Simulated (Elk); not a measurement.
# MnB: which magnetic order is lowest, part 2 of 2

Wanted: the moments of MnB and the energy of each order that was tried.

Elk 11.2.3 (patched build); PBE; all-electron APW+lo, Dirac cores, scalar-relativistic bands.

So far. Step 2 (Order 1, typed as ferro ++++): After 20 cycles the largest moment stands at 2.00 μB.

## (3) Start 2: antiferro ++--

Reversing part of the moments tests the sign of the couplings between them.

Input file elk.in:

```
tasks
  0

xctype
  20

rgkmax
  7.0

nempty
  8

swidth
  0.001837

reducebf
  0.5

epsengy
  1e-05

maxscl
  100

lmaxi
  3

spinpol
  .true.

sppath
  './'

avec
  10.51289036145 0.00000000000 0.00000000000
  0.00000000000 5.62543121409 0.00000000000
  0.00000000000 0.00000000000 7.83715344227

atoms
  2
  'Mn.in'
  4
  0.1758800000 0.2500000000 0.1208300000   0.000000 0.000000 -0.175000
  0.3241200000 0.7500000000 0.6208300000   0.000000 0.000000 -0.175000
  0.6758800000 0.2500000000 0.3791700000   0.000000 0.000000 0.175000
  0.8241200000 0.7500000000 0.8791700000   0.000000 0.000000 0.175000
  'B.in'
  4
  0.0341000000 0.2500000000 0.6128000000   0.000000 0.000000 0.000000
  0.4659000000 0.7500000000 0.1128000000   0.000000 0.000000 0.000000
  0.5341000000 0.2500000000 0.8872000000   0.000000 0.000000 0.000000
  0.9659000000 0.7500000000 0.3872000000   0.000000 0.000000 0.000000

ngridk
  6 10 8
```

Started as:

```sh
OMP_NUM_THREADS=4 elk
```

Numbers of over 12 decimals in the logs are rounded to 6 here.

Output:

```text
Warning(init1): few empty states an atom for a second variation :    8.000000000
 they are its basis, with spin, DFT+U, afieldc (12 by default), in Hartree-Fock and RDMFT; 30 and more for pressures
Warning(gndstate): core states of species 2 leak from the muffin-tin :   0.1651964412E-03

--- INFO.OUT ---
┌─────────────────────────┐
│ Elk code version 11.2.3 │
└─────────────────────────┘

All units are atomic (Hartree, Bohr, etc.)

┌─────────────────────────────────────────────────┐
│ Ground-state run starting from atomic densities │
└─────────────────────────────────────────────────┘

Lattice vectors :
   10.51289036       0.000000000       0.000000000
   0.000000000       5.625431214       0.000000000
   0.000000000       0.000000000       7.837153442

Species : 1 (Mn)
 parameters loaded from : Mn.in
 name : manganese
 nuclear charge    :   -25.00000000
 electronic charge :    25.00000000
 atomic mass :    100145.9370
 muffin-tin radius :    2.400000000
 number of radial points in muffin-tin :    993
 inner part over the whole radius :   0.9953723401E-02
 number on inner part of muffin-tin    :    700
 approximate nuclear radius :   0.7074591925E-04
 number of mesh points to nuclear radius :    330
 atomic positions (lattice), magnetic fields (Cartesian) :
  1 :   0.17588000  0.25000000  0.12083000    0.00000000  0.00000000 -0.17500000
  2 :   0.32412000 -0.25000000 -0.37917000    0.00000000  0.00000000 -0.17500000
  3 :  -0.32412000  0.25000000  0.37917000    0.00000000  0.00000000  0.17500000
  4 :  -0.17588000 -0.25000000 -0.12083000    0.00000000  0.00000000  0.17500000

Species : 2 (B)
 parameters loaded from : B.in
 name : boron
 nuclear charge    :   -5.000000000
 electronic charge :    5.000000000
 atomic mass :    19707.24742
 muffin-tin radius :    1.674372732
 number of radial points in muffin-tin :    593
 inner part over the whole radius :   0.9943139500E-02
 number on inner part of muffin-tin    :    404
 approximate nuclear radius :   0.4534157419E-04
 number of mesh points to nuclear radius :    162
 atomic positions (lattice), magnetic fields (Cartesian) :
  1 :   0.03410000  0.25000000 -0.38720000    0.00000000  0.00000000  0.00000000
  2 :   0.46590000 -0.25000000  0.11280000    0.00000000  0.00000000  0.00000000
  3 :  -0.46590000  0.25000000 -0.11280000    0.00000000  0.00000000  0.00000000
  4 :  -0.03410000 -0.25000000  0.38720000    0.00000000  0.00000000  0.00000000

Total number of atoms per unit cell :    8
Total muffin-tin volume :    310.2744845
 ratio of muffin-tin to unit cell volume :   0.6694370721

Spin treatment :
 spin-polarised
 global magnetic field (Cartesian) :    0.000000000       0.000000000       0.000000000
 collinear magnetisation in z-direction

Number of Bravais lattice symmetries :    8
Number of crystal symmetries         :    8
Crystal has inversion symmetry
Real symmetric eigensolver will be used

k-point grid :      6    10     8
k-point offset :    0.000000000       0.000000000       0.000000000
k-point set is reduced with full crystal symmetry group
Total number of k-points :      120

Muffin-tin radius times maximum |G+k| :    7.000000000
 using average radius
Maximum |G+k| for APW functions       :    3.436111745
Maximum (1/2)|G+k|²                   :    5.903431962
Maximum |G| for potential and density :    12.00000000
Constant for pseudocharge density :    7
 order of it for each species :   14  14
 order of it for pair densities of each species (exact exchange by exxq0 0: 14) :   14   5
Radial integration step length :    1

G-vector grid sizes :     42    24    30
Number of G-vectors :    13501

Maximum angular momentum used for
 APW functions            :    8
 outer part of muffin-tin :    6
 inner part of muffin-tin :    3

Number of empty states         :     64
Total number of valence states :    202
Total number of core states    :     48

Third-order local-orbitals added for an l without core states : T
Total number of local-orbitals :    120

Exchange-correlation functional :     20     0     0
 Perdew-Burke-Ernzerhof, Phys. Rev. Lett. 77, 3865 (1996)
 gradient requirement :    1
 generalised gradient approximation (GGA)

Smearing type :    3
 Fermi-Dirac
Smearing width :   0.1837000000E-02
Effective electronic temperature (K) :    580.0787206

Mixing type :    3
 Broyden mixing, J. Phys. A: Math. Gen. 17, L317 (1984)

Kohn-Sham potential initialised from atomic data

┌──────────────────────────────┐
│ Self-consistent loop started │
└──────────────────────────────┘

┌─────────────────┐
│ Loop number : 1 │
└─────────────────┘

Energies :
 Fermi                       :     0.314510
 sum of occupied eigenvalues :     -2739.3839392985
 electron kinetic            :      4774.0950914111
 core electron kinetic       :      4303.2528561657
 Coulomb                     :     -9284.7512349855
 Coulomb potential           :     -7243.7889589541
 nuclear-nuclear             :     -842.01913861181
 electron-nuclear            :     -9671.9792331497
 Hartree                     :      1229.2471367760
 Madelung                    :     -5662.8567555085
 xc potential                :     -269.30405747345
 xc effective B-field        :    -0.334612
 external B-field            :      0.000000
 exchange                    :     -218.85853268699
 correlation                 :     -5.346595
 electron entropic           :    -0.17110661184616E-02
 total energy                :     -4734.8629820246
 (external B-field energy excluded from total)

Density of states at Fermi energy :    149.1736401
 (states/Hartree/unit cell)

Estimated indirect band gap :   0.2071997114E-03
 from k-point 35 to k-point 47
Estimated direct band gap   :   0.4187571557E-02
 at k-point 47

Charges :
 core                        :    48.00000000
 valence                     :    72.00000000
 interstitial                :    8.369548002
 muffin-tins (core leakage)
  species : 1 (Mn)
   atom 1                    :    23.79790819     ( -0.2246771977E-06)
   atom 2                    :    23.79790819     ( -0.2246771977E-06)
   atom 3                    :    23.79790819     ( -0.2246771977E-06)
   atom 4                    :    23.79790819     ( -0.2246771977E-06)
  species : 2 (B)
   atom 1                    :    4.109704805     (  0.1655977891E-03)
   atom 2                    :    4.109704805     (  0.1655977891E-03)
   atom 3                    :    4.109704805     (  0.1655977891E-03)
   atom 4                    :    4.109704805     (  0.1655977891E-03)
 total in muffin-tins        :    111.6304520
 total calculated charge     :    119.9987340
 total charge                :    120.0000000
 error                       :   0.1265957140E-02

Moments :
 interstitial                :  -0.5613917214E-16
 muffin-tins
  species : 1 (Mn)
   atom 1                    :    2.080489638
   atom 2                    :    2.080489638
   atom 3                    :   -2.080489638
   atom 4                    :   -2.080489638
  species : 2 (B)
   atom 1                    :  -0.1805194609E-01
   atom 2                    :  -0.1805194609E-01
   atom 3                    :   0.1805194609E-01
   atom 4                    :   0.1805194609E-01
 total in muffin-tins        :    0.000000000
 total moment                :  -0.5613917214E-16

[... earlier loops left out ...]

┌──────────────────┐
│ Loop number : 26 │
└──────────────────┘

Energies :
 Fermi                       :     0.388921
 sum of occupied eigenvalues :     -2730.6976406995
 electron kinetic            :      4791.1566768775
 core electron kinetic       :      4302.9896317432
 Coulomb                     :     -9299.6723223895
 Coulomb potential           :     -7229.3161573742
 nuclear-nuclear             :     -842.01913861181
 electron-nuclear            :     -9716.6308426073
 Hartree                     :      1258.9776588296
 Madelung                    :     -5685.0142437024
 xc potential                :     -292.33639818055
 xc effective B-field        :    -0.201762
 external B-field            :      0.000000
 exchange                    :     -220.25475752750
 correlation                 :     -5.372784
 electron entropic           :    -0.25514967332627E-02
 total energy                :     -4734.1457382812
 (external B-field energy excluded from total)

Density of states at Fermi energy :    230.3018838
 (states/Hartree/unit cell)

Estimated indirect band gap :   0.4313559595E-04
 from k-point 38 to k-point 64
Estimated direct band gap   :   0.1950605684E-02
 at k-point 27

Charges :
 core                        :    48.00000000
 valence                     :    72.00000000
 interstitial                :    7.777348066
 muffin-tins (core leakage)
  species : 1 (Mn)
   atom 1                    :    24.29101478     ( -0.2246775903E-06)
   atom 2                    :    24.29101478     ( -0.2246775903E-06)
   atom 3                    :    24.29101478     ( -0.2246775903E-06)
   atom 4                    :    24.29101478     ( -0.2246775903E-06)
  species : 2 (B)
   atom 1                    :    3.764648205     (  0.1651964412E-03)
   atom 2                    :    3.764648205     (  0.1651964412E-03)
   atom 3                    :    3.764648205     (  0.1651964412E-03)
   atom 4                    :    3.764648205     (  0.1651964412E-03)
 total in muffin-tins        :    112.2226519
 total calculated charge     :    119.9986086
 total charge                :    120.0000000
 error                       :   0.1391419564E-02

Moments :
 interstitial                :  -0.8701221311E-16
 muffin-tins
  species : 1 (Mn)
   atom 1                    :    1.573531000
   atom 2                    :    1.573531000
   atom 3                    :   -1.573531000
   atom 4                    :   -1.573531000
  species : 2 (B)
   atom 1                    :  -0.1919557038E-01
   atom 2                    :  -0.1919557038E-01
   atom 3                    :   0.1919557038E-01
   atom 4                    :   0.1919557038E-01
 total in muffin-tins        :   0.4440892099E-15
 total moment                :   0.3570769967E-15

┌──────────────────────────────┐
│ Self-consistent loop stopped │
└──────────────────────────────┘

Warning : core states of species 2 leak from the muffin-tin :   0.1651964412E-03

Wrote STATE.OUT
```

Run time: 26 min. Hardware: 4 threads of Arm Neoverse V2, shared host; peak memory 0.62 GiB.

Spin moment in the muffin-tin sphere by atom:

```tsv
atom	spin moment in the muffin-tin sphere (μB)
Mn1	1.57
Mn2	1.57
Mn3	-1.57
Mn4	-1.57
B5	-0.02
B6	-0.02
B7	0.02
B8	0.02
```

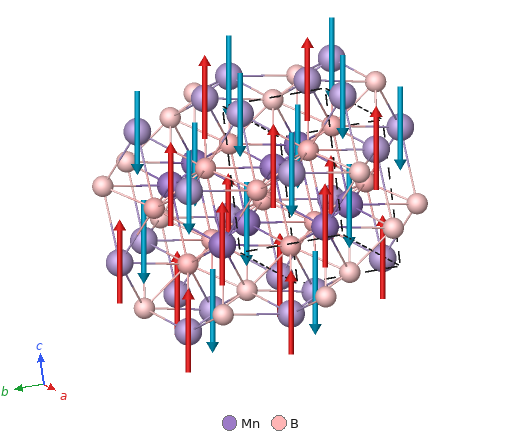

Spin moment in the muffin-tin sphere as arrows, the longest 1.57 μB. Up and down stand for the sign. Arrows give size and sign along the axis of quantisation, drawn up and down the page. The two directions have two colours. 1×2×1 cells are drawn. Some periodic images of atoms are drawn too.

Numbers from this step:

```
density of states at the Fermi level : 8.463 states/eV/cell
moment between the spheres           : 0 μB
magnetization                        : 0 μB
final state                          : antiferromagnetic
```

It lies 162 meV a seeded atom over the first start, and its largest moment is 1.57 μB against 2.00 μB.

## (4) Order 3, typed as no spin polarisation

A run without seeds gives the energy of the state without moments.

elk.in, as its differences from that of step 3:

```diff
@@ -15,5 +15,2 @@
 
-reducebf
-  0.5
-
 epsengy
@@ -26,5 +23,2 @@
   3
-
-spinpol
-  .true.
 
@@ -42,6 +36,6 @@
   4
-  0.1758800000 0.2500000000 0.1208300000   0.000000 0.000000 -0.175000
-  0.3241200000 0.7500000000 0.6208300000   0.000000 0.000000 -0.175000
-  0.6758800000 0.2500000000 0.3791700000   0.000000 0.000000 0.175000
-  0.8241200000 0.7500000000 0.8791700000   0.000000 0.000000 0.175000
+  0.1758800000 0.2500000000 0.1208300000   0.000000 0.000000 0.000000
+  0.3241200000 0.7500000000 0.6208300000   0.000000 0.000000 0.000000
+  0.6758800000 0.2500000000 0.3791700000   0.000000 0.000000 0.000000
+  0.8241200000 0.7500000000 0.8791700000   0.000000 0.000000 0.000000
   'B.in'
```

Started as:

```sh
OMP_NUM_THREADS=4 elk
```

Output:

```text
Warning(gndstate): core states of species 2 leak from the muffin-tin :   0.1649078834E-03

--- INFO.OUT ---
┌─────────────────────────┐
│ Elk code version 11.2.3 │
└─────────────────────────┘

All units are atomic (Hartree, Bohr, etc.)

┌─────────────────────────────────────────────────┐
│ Ground-state run starting from atomic densities │
└─────────────────────────────────────────────────┘

Lattice vectors :
   10.51289036       0.000000000       0.000000000
   0.000000000       5.625431214       0.000000000
[...]
atom 2                    :    3.756840710     (  0.1649078834E-03)
   atom 3                    :    3.756840710     (  0.1649078834E-03)
   atom 4                    :    3.756840710     (  0.1649078834E-03)
 total in muffin-tins        :    112.2082279
 total calculated charge     :    119.9988291
 total charge                :    120.0000000
 error                       :   0.1170883317E-02

┌──────────────────────────────┐
│ Self-consistent loop stopped │
└──────────────────────────────┘

Warning : core states of species 2 leak from the muffin-tin :   0.1649078834E-03

Wrote STATE.OUT

[key lines of the parts left out:]
total energy                :     -4734.1339871606
```

Elapsed: 1.8 min, on 4 threads; peak memory 0.28 GiB; 7.3 min of CPU time.

This step gave:

```yaml
density_of_states_at_the_fermi_level: 11.42 states/eV/cell
final_state: non-magnetic (no spin polarisation)
```

It lies 242 meV a seeded atom over the first start.

## (5) Ranking

These are free energies at a smearing of 0.05 eV, so its entropy term is in the differences. They are divided by the number of seeded atoms, so that cells of unlike size compare.

Orders:

```tsv
start	final state	typed order kept	energy over the lowest (meV a seeded atom)	largest sphere moment (μB)	net moment (μB a primitive cell)	DOS at the Fermi level (states/eV a primitive cell)	mesh matched	CPU time (s)
ferro ++++	ferromagnetic	yes	0	2.002	7.615	3.601	yes	4634
antiferro ++--	antiferromagnetic	yes	162.3	1.574	0	8.463	yes	6159
no spin polarisation	non-magnetic	-	242.2	0	0	11.42	yes	440.4
```

## (6) Results

```yaml
lowest_state_found: ferromagnetic (typed ferro ++++)
largest_site_moment: 2.00 μB
next_state: antiferromagnetic, 162 meV a seeded atom higher
energy_gained_by_spin_polarisation: 242 meV a seeded atom
```

The lowest state found is ferromagnetic, reached from the start ferro ++++, with moments up to 2.00 μB. The next state costs 162 meV a seeded atom. Only 3 starts are shown; other collinear patterns, canted and longer-period orders are not.

[Logs and program files are shortened in this print: banners, set-up blocks, solver, clock and traceback lines can be left out without a mark of their own.]

[Logs are printed without paths, hosts, clocks, repeated set-up lines and the standing remarks that a program may print on its own settings, such as how far it seeks lower states.]

[Hosts, paths, dates, database ids (printed as entryN), source tags and the programs' standing remarks are cut or masked in the printed files.]

[Where a cell is said to come from a database of computed structures, the database is the Materials Project.]
